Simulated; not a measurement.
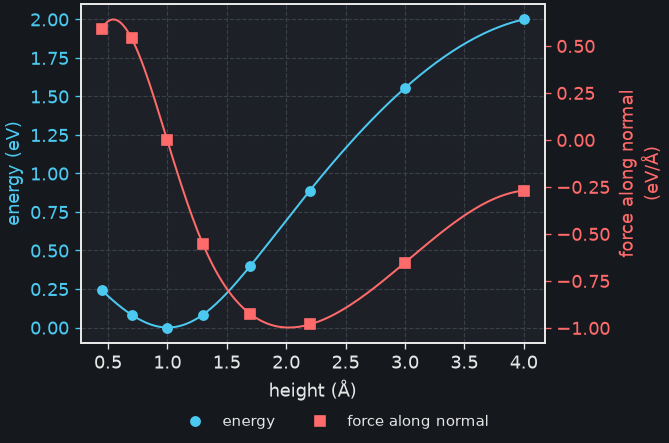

The picture above shows the energy and force along normal against height for C lifted off a slab of content Li₅.

Starting cell:
```yaml
crystal:
  lattice:
    - [3.05690, 0.00000, 0.00000]
    - [-1.52850, 2.64740, 0.00000]
    - [0.00000, 0.00000, 28.99660]
  atoms:
    - { symbol: Li, position: [0.66667, 0.33333, 0.29314] }
    - { symbol: Li, position: [0.00000, 0.00000, 0.37935] }
    - { symbol: Li, position: [0.66667, 0.33333, 0.46388] }
    - { symbol: Li, position: [0.33333, 0.66667, 0.54818] }
    - { symbol: Li, position: [0.66667, 0.33333, 0.62940] }
    - { symbol: C, position: [0.00000, 0.00000, 0.66383] }
```

Method: energy and normal force of an adatom against its height over the highest atom of the given rigid slab, above the lowest point of a coarse grid of places, energies count from that point, plane waves with PAW datasets, Γ-centred k mesh. Level: PBEsol, no spin polarisation.

| setting | value |
| --- | --- |
| wave cutoff | 420 eV |
| k mesh | 12×12×1 |
| occupations | Gaussian |
| smearing width | 0.1 eV |
| boundary | dipole corrected |
| adsorbate | C |

The numbers behind the figure:

```json
{"height (Å)": "0.448", "energy (eV)": "0.242", "force along normal (eV/Å)": "0.592"}
{"height (Å)": "0.698", "energy (eV)": "0.083", "force along normal (eV/Å)": "0.541"}
{"height (Å)": "0.998", "energy (eV)": "0.000", "force along normal (eV/Å)": "-0.001"}
{"height (Å)": "1.298", "energy (eV)": "0.083", "force along normal (eV/Å)": "-0.553"}
{"height (Å)": "1.698", "energy (eV)": "0.400", "force along normal (eV/Å)": "-0.926"}
{"height (Å)": "2.198", "energy (eV)": "0.888", "force along normal (eV/Å)": "-0.982"}
{"height (Å)": "2.998", "energy (eV)": "1.553", "force along normal (eV/Å)": "-0.654"}
{"height (Å)": "3.998", "energy (eV)": "1.999", "force along normal (eV/Å)": "-0.270"}
```

Keep in mind: the vacuum may be too thin; without spin the lifted atom lies too high.

Wall-clock times with 6 atoms in the input: PBEsol single point (7 runs), 4.9 to 8.3 s each; PBEsol relaxation, 24 s. They ran on one thread (processor not recorded). The times give a sense of scale, and aren't a controlled comparison. The program was a development build.
